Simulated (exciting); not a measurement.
# Core excitons at the Ca L₂,₃ edge of CaO (Lime)

Aim: the Ca L₂,₃ absorption edge of CaO (Lime) with the electron–hole interaction treated explicitly, and what each term of the kernel does.

Program: exciting sodium. Level of theory: X-ray absorption, core-level Bethe-Salpeter equation, exchange and statically screened direct term, Tamm-Dancoff, all-electron LAPW+lo PBE, spinor conduction states. Results are calculated unless marked as measured.

## Step 1: The structure

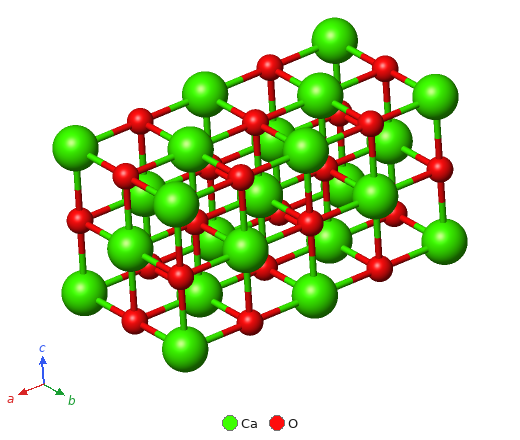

The starting structure, seen from a free direction (calcium green, oxygen red). 2×1×1 cells are drawn. This picture shows the conventional cell, with its axes. Some periodic images of atoms are drawn too.

Structure file:

```cif
data_structure
_symmetry_space_group_name_H-M 'Fm-3m'
_symmetry_Int_Tables_number 225
_cell_length_a 4.8130
_cell_length_b 4.8130
_cell_length_c 4.8130
_cell_angle_alpha 90.000
_cell_angle_beta 90.000
_cell_angle_gamma 90.000
_cell_volume 111.49
loop_
_atom_site_label
_atom_site_type_symbol
_atom_site_symmetry_multiplicity
_atom_site_Wyckoff_symbol
_atom_site_fract_x
_atom_site_fract_y
_atom_site_fract_z
_atom_site_occupancy
Ca1 Ca 4 a 0.00000 0.00000 0.00000 1
O1 O 4 b 0.50000 0.00000 0.00000 1
```

Differences between curves are given as r.m.s. difference over r.m.s. height.

## Step 2: The self-consistent potential

The species files are the program's own, with muffin-tin radii set in the input.

Contents of input.xml:

```
<input>
  <title>CaO</title>
  <structure speciespath="." autormt="false" epslat="1.0e-5">
    <crystal>
      <basevect>0.0000000000 4.5476259181 4.5476259181</basevect>
      <basevect>4.5476259181 0.0000000000 4.5476259181</basevect>
      <basevect>4.5476259181 4.5476259181 0.0000000000</basevect>
    </crystal>
    <species speciesfile="Ca.xml" rmt="2.464">
      <atom coord="0.0000000000 0.0000000000 0.0000000000"/>
    </species>
    <species speciesfile="O.xml" rmt="1.947">
      <atom coord="0.5000000000 0.5000000000 0.5000000000"/>
    </species>
  </structure>
  <groundstate do="fromscratch" xctype="GGA_PBE" ngridk="4 4 4" rgkmax="7" gmaxvr="14" nempty="8" swidth="0.001" maxscl="100" epsengy="1e-5">
    <spin spinorb="true"/>
  </groundstate>
</input>
```

Command:

```console
> OMP_NUM_THREADS=1 mpirun -n 8 exciting
```

Output:

```text
EXCITING SODIUM started
********************************************************************************
* Ground-state run starting from atomic densities                              *
********************************************************************************
+ Starting initialization                                                      +
 Lattice vectors (cartesian) :
      0.0000000000      4.5476259181      4.5476259181
      4.5476259181      0.0000000000      4.5476259181
      4.5476259181      4.5476259181      0.0000000000
 Reciprocal lattice vectors (cartesian) :
     -0.6908203775      0.6908203775      0.6908203775
      0.6908203775     -0.6908203775      0.6908203775
      0.6908203775      0.6908203775     -0.6908203775
 Unit cell volume                           :     188.0980072601
 Brillouin zone volume                      :       1.3187285557
 Species :    1 (Ca)
     parameters loaded from                 :    Ca.xml
     name                                   :    calcium
     nuclear charge                         :     -20.00000000
     electronic charge                      :      20.00000000
     atomic mass                            :   73057.72470000
     muffin-tin radius                      :       2.46400000
     # of radial points in muffin-tin       :     350
     atomic positions (lattice) :
       1 :   0.00000000  0.00000000  0.00000000
 Species :    2 (O)
     parameters loaded from                 :    O.xml
     name                                   :    oxygen
     nuclear charge                         :      -8.00000000
     electronic charge                      :       8.00000000
     atomic mass                            :   29165.12203000
     muffin-tin radius                      :       1.94700000
     # of radial points in muffin-tin       :     250
     atomic positions (lattice) :
       1 :   0.50000000  0.50000000  0.50000000
 Total number of atoms per unit cell        :       2
 Spin treatment                             :    spin-polarised
 Spin-orbit coupling is included
 Global magnetic field (cartesian) :        0.00000000   0.00000000   0.00000000
 non-collinear magnetisation
 Number of Bravais lattice symmetries       :      48
 Number of crystal symmetries               :      48
 k-point grid                               :       4    4    4
 Total number of k-points                   :       8
 k-point set is reduced with crystal symmetries
 R^MT_min * |G+k|_max (rgkmax)              :       7.00000000
 Species with R^MT_min                      :       2 (O)
 Maximum |G+k| for APW functions            :       3.59527478
 Maximum |G| for potential and density      :      14.00000000
 G-vector grid sizes                        :      30    30    30
 Total number of G-vectors                  :    8657
 Maximum angular momentum used for
     APW functions                          :       8
     computing H and O matrix elements      :       8
     potential and density                  :       8
     inner part of muffin-tin               :       2
 Total nuclear charge                       :     -28.00000000
 Total electronic charge                    :      28.00000000
 Total core charge                          :      12.00000000
 Total valence charge                       :      16.00000000
 Number of empty states                     :       8
 Total number of valence states             :      34
 Maximum Hamiltonian size                   :     181
 Maximum number of plane-waves              :     169
 Total number of local-orbitals             :      12
 Exchange-correlation type                  :      20
     Perdew-Burke-Ernzerhof, Phys. Rev. Lett. 77, 3865 (1996)
     Generalised gradient approximation (GGA)
 Smearing scheme                            :    Gaussian
 Smearing width                             :       0.00100000
 Using multisecant Broyden potential mixing
+ Ending initialization                                                        +
********************************************************************************
* Groundstate module started                                                   *
********************************************************************************
 Output level for this task is set to normal
+ Self-consistent loop started                                                 +
 Density and potential initialised from atomic data
+ SCF iteration number :    1                                                  +
 Total energy                               :      -758.41467435
 _______________________________________________________________
 Fermi energy                               :         0.01437698
 Kinetic energy                             :       760.29574622
 Coulomb energy                             :     -1473.54216513
 Exchange energy                            :       -44.07472850
 Correlation energy                         :        -1.09352694
 No external B-field energy in total energy
 DOS at Fermi energy (states/Ha/cell)       :         0.00000000
 Electron charges :
     core                                   :        12.00000000
     core leakage                           :         0.00000001
     valence                                :        16.00000000
     interstitial                           :         1.26390033
     charge in muffin-tin spheres :
                  atom     1    Ca          :        18.15345169
                  atom     2     O          :         8.58264798
     total charge in muffin-tins            :        26.73609967
     total charge                           :        28.00000000
 Moments :
     interstitial                 :     0.00000000     0.00000000     0.00000000
     moment in muffin-tin spheres :
         atom     1    Ca         :    -0.00000000    -0.00000000     0.00000000
         atom     2     O         :    -0.00000000     0.00000000    -0.00000000
     total moment in muffin-tins  :    -0.00000000     0.00000000     0.00000000
     total moment                 :    -0.00000000     0.00000000     0.00000000
 Estimated fundamental gap                  :         0.24275753
        valence-band maximum at    1      0.0000  0.0000  0.0000
     conduction-band minimum at    7      0.5000  0.5000  0.0000
[... further iterations ...]
| Convergence targets achieved. Performing final SCF iteration                 +
 Total energy                               :      -755.80104517
 _______________________________________________________________
 Fermi energy                               :         0.13114104
 Kinetic energy                             :       760.86406920
 Coulomb energy                             :     -1471.84677396
 Exchange energy                            :       -43.72000677
 Correlation energy                         :        -1.09833363
 No external B-field energy in total energy
 DOS at Fermi energy (states/Ha/cell)       :         0.00000000
 Electron charges :
     core                                   :        12.00000000
     core leakage                           :         0.00000001
     valence                                :        16.00000000
     interstitial                           :         1.58216598
     charge in muffin-tin spheres :
                  atom     1    Ca          :        18.37679612
                  atom     2     O          :         8.04103791
     total charge in muffin-tins            :        26.41783402
     total charge                           :        28.00000000
 Moments :
     interstitial                 :     0.00000000     0.00000000    -0.00000000
     moment in muffin-tin spheres :
         atom     1    Ca         :    -0.00000000     0.00000000     0.00000000
         atom     2     O         :    -0.00000000    -0.00000000     0.00000000
     total moment in muffin-tins  :    -0.00000000    -0.00000000     0.00000000
     total moment                 :    -0.00000000    -0.00000000    -0.00000000
 Estimated fundamental gap                  :         0.13462502
        valence-band maximum at    1      0.0000  0.0000  0.0000
     conduction-band minimum at    7      0.5000  0.5000  0.0000
+ Self-consistent loop stopped                                                 +
 STATE.OUT is written
********************************************************************************
* Groundstate module stopped                                                   *
********************************************************************************
 Total time spent (seconds)                 :        25.44
- CAUTION! Warnings have been written in file WARNING.OUT !                    -
| EXCITING SODIUM stopped                                                      =
```

It took 27 s on 8 MPI ranks of Arm Neoverse V1, shared host.

WARNINGS.OUT holds: GGA inconsistent with non-collinear magnetism; Inversion symmetry is present. Consider using input%groundstate%solver%type = "inversionsymmetry". The moments stay zero here.

The mesh shows a gap of 3.66 eV. Core levels (Dirac, from the valence top):

| atom | level | energy (eV) |
| --- | --- | --- |
| Ca | 1s1/2 | -3939.1 |
| Ca | 2s1/2 | -404.4 |
| Ca | 2p1/2 | -327.3 |
| Ca | 2p3/2 | -323.6 |
| O | 1s1/2 | -503.3 |

## Step 3: A richer basis for the empty states

Each species file gets more local orbitals, built from u and its energy derivative at 0.15 Ha and u at 0.9 Ha.

input.xml is that of step 2.

Contents of SPECIES.xml, added lines:

```
<lo l="L">  <!-- L = 0, 1, 2 -->
  <wf matchingOrder="0" trialEnergy="0.1500" searchE="false"/>
  <wf matchingOrder="1" trialEnergy="0.1500" searchE="false"/>
  <wf matchingOrder="0" trialEnergy="0.9000" searchE="false"/>
</lo>
```

Command:

```console
> OMP_NUM_THREADS=1 mpirun -n 8 exciting
```

Output:

```text
EXCITING SODIUM started
********************************************************************************
* Ground-state run starting from atomic densities                              *
********************************************************************************
+ Starting initialization                                                      +
[... lattice and species ...]
 Spin treatment                             :    spin-polarised
 Spin-orbit coupling is included
[...]
+ Self-consistent loop stopped                                                 +
 STATE.OUT is written
********************************************************************************
* Groundstate module stopped                                                   *
********************************************************************************
 Total time spent (seconds)                 :        28.11
- CAUTION! Warnings have been written in file WARNING.OUT !                    -
| EXCITING SODIUM stopped                                                      =
[key lines of the parts left out:]
Total energy                               :      -755.80212531
Fermi energy                               :         0.13224399
```

The job ended after 30 s (8 MPI ranks).

Against the first ground state the total energy moves by -15 meV an atom and the gap by -0.02 eV.

(Continued in part 2 of 3.)

[Banner, clock and machine lines of the logs are left out without a mark of their own.]

[Logs are printed without paths, hosts, clocks, repeated set-up lines and the standing remarks that a program may print on its own settings, such as how far it seeks lower states.]

[Hosts, paths, dates, database ids (printed as entryN), source tags and the programs' standing remarks are cut or masked in the printed files.]
